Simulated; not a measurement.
# Atoms in MgGa₂S₄

MgGa₂S₄, monoclinic, space group C2/c (No. 15); a = 12.753 Å, b = 22.568 Å, c = 6.377 Å and β = 108.6°. Cell and atoms were relaxed with PBEsol.

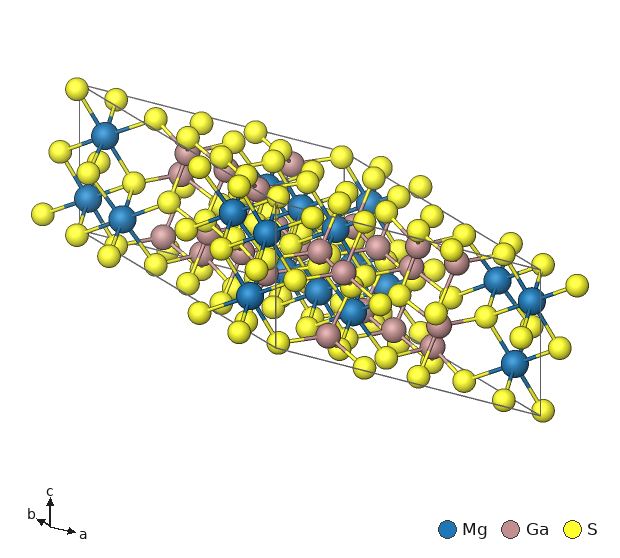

The frame is the conventional cell. Atoms beyond the cell are drawn where they complete the neighbours of those inside.

Each Mg has six S neighbours, 2.51–2.69 Å away, at the corners of a distorted octahedron. Each Ga has four S neighbours, 2.19–2.35 Å away, at the corners of a distorted tetrahedron. The MgS₆ octahedra share edges with one another. The GaS₄ tetrahedra share edges and corners with one another. The bonds link all atoms into one three-dimensional net.

With 12 formula units in a cell of 1739.5 Å³ the density is 3.34 g/cm³. The structure is taken as given: this run doesn't tell whether it is the form that the compound takes at room conditions.

Measured cost: 13 min on 4 threads of Arm Neoverse N1, shared host (cell relaxation, PBEsol, MgGa2S4, 42 atoms, k-mesh 3×3×5, cutoff 420 eV).
